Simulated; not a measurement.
# Run report: CO₂, field-gradient calculation

- system: CO₂ (Pbcn, 12 atoms in the cell)
- method: DFT, r2SCAN, plane-wave PAW, default files, scalar-relativistic, no spin polarisation

It belongs to a series of runs on one base structure; here: functional r2SCAN at the relaxed positions. Figures and captions count atoms from 1; the log counts them from 0 in places.

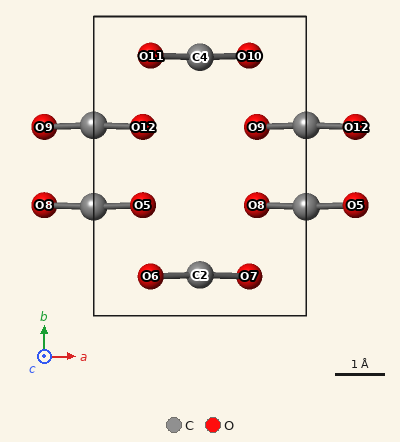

Fig. 1: The input geometry (ball-and-stick view of the cell of the calculation, along the c axis; atoms are numbered from 1 in the order of the input).

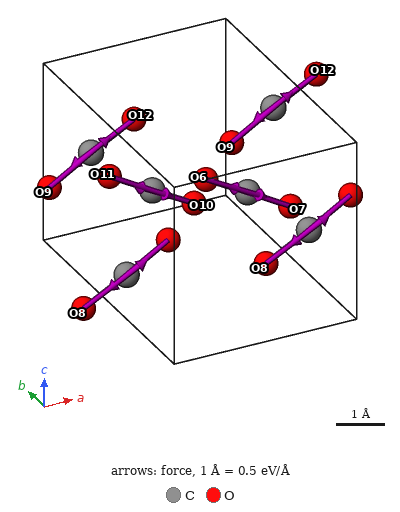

Fig. 2: Forces on the atoms as pink arrows (ball-and-stick view of the cell of the calculation, seen at an oblique angle; atoms are numbered from 1 in the order of the input); the smallest are left out. The largest act on all 8 O atoms (0.86 eV/Å). The geometry is not a stationary point of this energy.

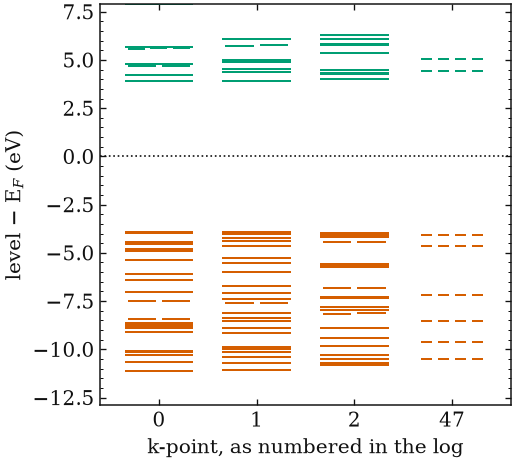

Fig. 3: Kohn–Sham levels near the Fermi level (dotted) at the few k-points that the log prints; levels within 0.02 eV of each other stand side by side. Among these points the highest filled and lowest empty levels are 7.80 eV apart; the gap on the full mesh, 7.60 eV, has an edge at a point that isn't printed.

These pictures come from the run below.

## The input
```yaml
crystal:
  lattice:
    - [4.3441, 0.0, 0.0]
    - [0.0, 6.111, 0.0]
    - [0.0, 0.0, 4.285]
  atoms:
    - { symbol: C, position: [0.0, 0.3639708499, 0.25] }
    - { symbol: C, position: [0.5, 0.1360291501, 0.75] }
    - { symbol: C, position: [0.0, 0.6360291501, 0.75] }
    - { symbol: C, position: [0.5, 0.8639708499, 0.25] }
    - { symbol: O, position: [0.2320187714, 0.3691000712, 0.3845602486] }
    - { symbol: O, position: [0.2679812286, 0.1308999288, 0.8845602486] }
    - { symbol: O, position: [0.7320187714, 0.1308999288, 0.6154397514] }
    - { symbol: O, position: [0.7679812286, 0.3691000712, 0.1154397514] }
    - { symbol: O, position: [0.7679812286, 0.6308999288, 0.6154397514] }
    - { symbol: O, position: [0.7320187714, 0.8691000712, 0.1154397514] }
    - { symbol: O, position: [0.2679812286, 0.8691000712, 0.3845602486] }
    - { symbol: O, position: [0.2320187714, 0.6308999288, 0.8845602486] }
kpoints:
  mp_grid: { grid: [6, 5, 6] }
scf:
  occupations: { method: fermi_dirac, width: 0.01 }
hamiltonian:
  xc: r2scan
  pseudopotentials: { kind: paw }
output:
  forces: true
  stress: true
  populations: true
  efg: { quadrupole_moments_barn: { O: -0.02558 }, contact_densities: true }
```

Launched with:
```bash
dft run input.yaml --threads 1 --pin off --max-ram 3072MiB --backend cpu --events-out ev --progress --plain --runs-dir out
```

## What the program printed
```
Engine: dft, aarch64-unknown-linux-gnu
Pseudopotentials: kind: paw
Pseudopotential: C, paw, valence charge 4, recommended cutoff 500 eV (meta_gga), C.paw
Pseudopotential: O, paw, valence charge 6, recommended cutoff 500 eV (meta_gga), O.paw
Functional definition: r2SCAN
  parameter k0 = 0.174
  parameter k1 = 0.065
  parameter a1 = 4.9479
  exchange = r2scan_x(k0 = k0, k1 = k1, a1 = a1)
  correlation = r2scan_c
Crystal: 12 atoms, lattice volume = 113.753 Å³
Basis set: ecut = 500 eV, 2883 PW (Γ), exchange–correlation on 128×180×128 points (64 copies of the dense FFT grid, shifted against one another)
Bands: 44, of which v1, the nominal top of the filled ones, is band 32 counted from 1 (31 counted from 0)
Symmetry: 8 space group operations
Space group: Pbcn (ITA 60), of the structure as read, at distance tolerance 4.8e-5 Å
k-points: 48 of 180
Non-local potential: C, projectors of the file, l = 0: 2, l = 1: 2, l = 2: 1
Non-local potential: O, projectors of the file, l = 0: 2, l = 1: 2, l = 2: 1
PAW form: soft (Blöchl's): semilocal exchange-correlation on the pseudo side does not see the compensation charge
PAW frozen core: C, regenerated for the run's functional (the file was generated under x = pbe(κ = 0.804, μ = 0.2195149727645171), c = pbe(β = 0.06672455060314922))
PAW frozen core: O, regenerated for the run's functional (the file was generated under x = pbe(κ = 0.804, μ = 0.2195149727645171), c = pbe(β = 0.06672455060314922))
PAW one-centre angular grid: C, 302 points (default); XC on 239 of its mesh's 2573 points in the sphere
PAW one-centre angular grid: O, 302 points (default); XC on 160 Gauss nodes
Initial density: superposition of atomic densities (neutral atoms: chi_scale 0, normalization atom), corrected by the library's trained network
Initial wavefunctions: pseudopotential atomic-orbital guess
Functional: x = r2scan, c = r2scan; τ floored in thin density (d = 2e-4 eV/Å³)
SCF iter   1: F=—  HF=-5548.220011 eV  |F-HF|=—  |Δ(HF+E_count)|=         —  Δρ=1.15e-2  dr2=1.15e-1  dr2_τ=2.15e0  ethr=1.77e-3  ⟨swp⟩=6.2  Hψ=8839  notcnv=0  defer=18
preconditioner: auto → Resta (q_TF=auto, 2.479 Å⁻¹)  ε∞=3.4  [insulator: Δε(μ)=7.682 eV  Ē_g=17.910 eV  σ=0.010 eV  W_gap=1.00  n_scr=28 (ndim 8)  ℏωp=27.9 eV  f_vac=0.012  D(μ)=0.00/eV (n_scr^D=0)  ε∞_Penn≈3.4]
SCF iter   2: F=—  HF=-5548.293459 eV  |F-HF|=—  |Δ(HF+E_count)|=   7.34e-2  Δρ=6.04e-3  dr2=1.43e-2  dr2_τ=5.19e-3  ethr=1.79e-4  ⟨swp⟩=2.0  Hψ=4281  notcnv=0  defer=191
SCF iter   3: F=—  HF=-5548.287302 eV  |F-HF|=—  |Δ(HF+E_count)|=   6.16e-3  Δρ=1.97e-3  dr2=2.55e-3  dr2_τ=3.19e-4  ethr=2.24e-5  ⟨swp⟩=3.0  Hψ=3823  notcnv=0  defer=191
SCF iter   4: F=—  HF=-5548.286576 eV  |F-HF|=—  |Δ(HF+E_count)|=   7.26e-4  Δρ=3.57e-4  dr2=1.08e-4  dr2_τ=1.02e-5  ethr=3.98e-6  ⟨swp⟩=2.2  Hψ=3459  notcnv=0  defer=191
SCF iter   5: F=—  HF=-5548.286615 eV  |F-HF|=—  |Δ(HF+E_count)|=   3.94e-5  Δρ=1.01e-4  dr2=1.03e-5  dr2_τ=1.70e-6  ethr=1.69e-7  ⟨swp⟩=2.3  Hψ=3198  notcnv=0  defer=191
SCF iter   6: F=—  HF=-5548.286615 eV  |F-HF|=—  |Δ(HF+E_count)|=   6.46e-8  Δρ=2.25e-5  dr2=3.14e-7  dr2_τ=4.04e-8  ethr=1.61e-8  ⟨swp⟩=2.0  Hψ=3205  notcnv=0  defer=191
SCF iter   7: F=-5548.286616 eV  HF=-5548.286616 eV  |F-HF|=7.16e-9  |Δ(HF+E_count)|=   3.33e-7  Δρ=4.87e-6  dr2=2.26e-8  dr2_τ=2.13e-9  ethr=1.56e-10  ⟨swp⟩=10.1  Hψ=9182  notcnv=0
SCF 1 converged in 7 iterations: F = -5548.286616 eV  dr2 = 2.26e-8
  greatest PAW one-centre occupation: 0.893 electrons in one spin orbital (limit 2), on the O atom at site 11 (counted from 0), in its partial waves of l = 0
SCF converged after 7 iterations
Free energy (F): -5548.286616 eV
Harris-Foulkes:  -5548.286616 eV  (|F-HF|=7.16e-9)
Internal energy: -5548.286616 eV  (E = F + TS)
E sigma→0 (E₀):  -5548.286616 eV
Fermi energy:    5.443849 eV
--- Per-component energies (eV) ---
  E_band       = -416.278380
  E_kinetic    = 1766.088134
  E_local      = -3733.085479  (includes V_loc(G=0)·N_el)
  E_nonlocal   = 496.252983
  E_hartree    = 1201.816549
  E_xc         = -763.683957
  E_vxc        = -1093.975283  (∫ρ·V_xc dr)
  E_paw        = -1686.785139  (= ΣΔE_a)
  E_vpaw       = -327.149393  (= ΣTr[D̂ρ^β])
  E_aug_tail   = 0.008032  (compensation charges beyond the density's cutoff)
  E_vtau       = 71.946919  (kinetic-family band-sum trace: ∫τ·v_τ [+ j·A + Jᵃ·Aᵃ] dr)
  E_ewald      = -2828.543117
  E_core_change = -0.354622  (= ΣΔE_core)
  E_smearing   = -0.000000  (= −TS)
  E_closure    = -0.000000  (closes the sum)
  Σ components = -5548.286616   (vs F -5548.286616, Δ=0.00e0)
--- Forces (eV/Å), atoms counted from 1 ---
  atom   1  C     -0.00000000     0.04262109     0.00000000
  atom   2  C     -0.00000000    -0.04262109     0.00000000
  atom   3  C      0.00000000    -0.04262109     0.00000000
  atom   4  C      0.00000000     0.04262109    -0.00000000
  atom   5  O     -0.74912487    -0.03255245    -0.42130096
  atom   6  O      0.74912487     0.03255245    -0.42130096
  atom   7  O     -0.74912487     0.03255245     0.42130096
  atom   8  O      0.74912487    -0.03255245     0.42130096
  atom   9  O      0.74912487     0.03255245     0.42130096
  atom  10  O     -0.74912487    -0.03255245     0.42130096
  atom  11  O      0.74912487    -0.03255245    -0.42130096
  atom  12  O     -0.74912487     0.03255245    -0.42130096
  max |Σ_I F_I| component: 3.33e-16 eV/Å
--- Stress (GPa, compression-positive) ---
        4.681869       0.000000       0.000000
        0.000000      15.274592       0.000000
        0.000000       0.000000      22.123801
  P = ⅓ Tr σ = 14.0268 GPa (140.268 kbar)
--- PAW observables at the nuclei: V_zz in 10²¹ V/m², potentials from the cell's mean, atoms counted from 1 ---
  atom   1  C  V_zz =    -3.609957   η = 0.0405   by run symmetry: allowed
            electrostatic potential = -407.677868 V   contact ρ = 867.073520 e/Å³
  atom   2  C  V_zz =    -3.609957   η = 0.0405   by run symmetry: allowed
            electrostatic potential = -407.677868 V   contact ρ = 867.073520 e/Å³
  atom   3  C  V_zz =    -3.609957   η = 0.0405   by run symmetry: allowed
            electrostatic potential = -407.677868 V   contact ρ = 867.073520 e/Å³
  atom   4  C  V_zz =    -3.609957   η = 0.0405   by run symmetry: allowed
            electrostatic potential = -407.677868 V   contact ρ = 867.073520 e/Å³
  atom   5  O  V_zz =    +7.775195   η = 0.1425   by run symmetry: allowed   C_q = -4.8091 MHz
            electrostatic potential = -617.694661 V   contact ρ = 2154.539798 e/Å³
  atom   6  O  V_zz =    +7.775195   η = 0.1425   by run symmetry: allowed   C_q = -4.8091 MHz
            electrostatic potential = -617.694661 V   contact ρ = 2154.539798 e/Å³
  atom   7  O  V_zz =    +7.775195   η = 0.1425   by run symmetry: allowed   C_q = -4.8091 MHz
            electrostatic potential = -617.694661 V   contact ρ = 2154.539798 e/Å³
  atom   8  O  V_zz =    +7.775195   η = 0.1425   by run symmetry: allowed   C_q = -4.8091 MHz
            electrostatic potential = -617.694661 V   contact ρ = 2154.539798 e/Å³
  atom   9  O  V_zz =    +7.775195   η = 0.1425   by run symmetry: allowed   C_q = -4.8091 MHz
            electrostatic potential = -617.694661 V   contact ρ = 2154.539798 e/Å³
  atom  10  O  V_zz =    +7.775195   η = 0.1425   by run symmetry: allowed   C_q = -4.8091 MHz
            electrostatic potential = -617.694661 V   contact ρ = 2154.539798 e/Å³
  atom  11  O  V_zz =    +7.775195   η = 0.1425   by run symmetry: allowed   C_q = -4.8091 MHz
            electrostatic potential = -617.694661 V   contact ρ = 2154.539798 e/Å³
  atom  12  O  V_zz =    +7.775195   η = 0.1425   by run symmetry: allowed   C_q = -4.8091 MHz
            electrostatic potential = -617.694661 V   contact ρ = 2154.539798 e/Å³
--- Band table (eV; the first three rows and the last of 48) ---
  k-point 0: bands = ["-21.2977", "-20.5351", "-20.4501", "-19.8713", "-19.5389", "-19.3540", "-19.2521", "-19.2441", "-5.6948", "-5.1968", "-4.8771", "-4.6988", "-4.6511", "-3.6499", "-3.4390", "-3.4147", "-3.2841", "-3.1958", "-2.9755", "-2.9632", "-2.0487", "-2.0349", "-1.5780", "-0.9481", "-0.6630", "0.0476", "0.5327", "0.6275", "0.9251", "1.0246", "1.4946", "1.5292", "9.3321", "9.6881", "10.1174", "10.1309", "10.2326", "11.0316", "11.0418", "11.0491", "11.1360", "13.3231", "14.0273", "14.8971"]
  k-point 1: bands = ["-21.2225", "-20.5233", "-20.4490", "-20.0116", "-19.5070", "-19.3498", "-19.2540", "-19.2351", "-5.6067", "-5.2801", "-4.9430", "-4.7135", "-4.5618", "-4.4432", "-3.7126", "-3.4706", "-3.1029", "-2.9303", "-2.6609", "-2.1728", "-2.1622", "-1.9321", "-1.6463", "-1.2522", "-0.5370", "-0.1003", "0.1692", "0.7945", "1.0641", "1.2041", "1.4354", "1.5015", "9.3625", "9.8090", "9.9503", "10.3234", "10.3883", "10.4582", "11.1891", "11.2044", "11.5046", "13.3417", "13.9590", "14.8965"]
  k-point 2: bands = ["-21.0085", "-20.4948", "-20.4512", "-20.3291", "-19.4233", "-19.3357", "-19.2798", "-19.2475", "-5.3519", "-5.3024", "-5.2463", "-5.0751", "-4.8346", "-4.3702", "-3.9504", "-3.4480", "-2.7095", "-2.6903", "-2.5403", "-2.3873", "-1.8735", "-1.8308", "-1.3886", "-1.3852", "-0.2669", "-0.2382", "-0.1328", "1.0004", "1.0194", "1.2549", "1.3607", "1.4739", "9.4520", "9.7035", "9.7633", "9.9285", "10.7842", "11.2107", "11.2601", "11.5072", "11.7385", "13.4126", "13.7769", "14.0247"]
  k-point 47: bands = ["-20.4770", "-20.4770", "-20.4770", "-20.4770", "-19.4428", "-19.4428", "-19.4428", "-19.4428", "-5.0743", "-5.0743", "-5.0743", "-5.0743", "-4.1957", "-4.1957", "-4.1957", "-4.1957", "-3.0860", "-3.0860", "-3.0860", "-3.0860", "-1.7386", "-1.7386", "-1.7386", "-1.7386", "0.7899", "0.7899", "0.7899", "0.7899", "1.3813", "1.3813", "1.3813", "1.3813", "9.8631", "9.8631", "9.8631", "9.8631", "10.4673", "10.4673", "10.4673", "10.4673", "13.6349", "13.6349", "13.6349", "13.6349"]
--- Löwdin populations: 12 sites ---
  site symbol       q [e]
     0      C      3.2225
     1      C      3.2225
     2      C      3.2225
     3      C      3.2225
     4      O      6.2905
     5      O      6.2905
     6      O      6.2905
     7      O      6.2905
     8      O      6.2905
     9      O      6.2905
    10      O      6.2905
    11      O      6.2905
  spilling = 0.012288 (of n_electrons = 64.000000)
```

## Key numbers

```csv
quantity,value
outcome,converged
space group (tolerance 0.01 Å),Pbcn (60)
electrons treated,64
free energy,−5548.2866 eV
Fermi energy,5.444 eV
gap on the k-point mesh,7.60 eV
pressure,14.03 GPa
field gradient V_zz (10²¹ V/m²),"C −3.61, C −3.61, C −3.61, C −3.61, O 7.78, O 7.78, O 7.78, O 7.78 (the first 8 of 12 sites)"
largest force (length of the vector),0.860 eV/Å
hardware,"1 thread of Arm Neoverse N1, 54 GiB of memory available, shared host"
wall time,74 s
peak memory,0.64 GiB
```

The source structure is a doubtful database entry.
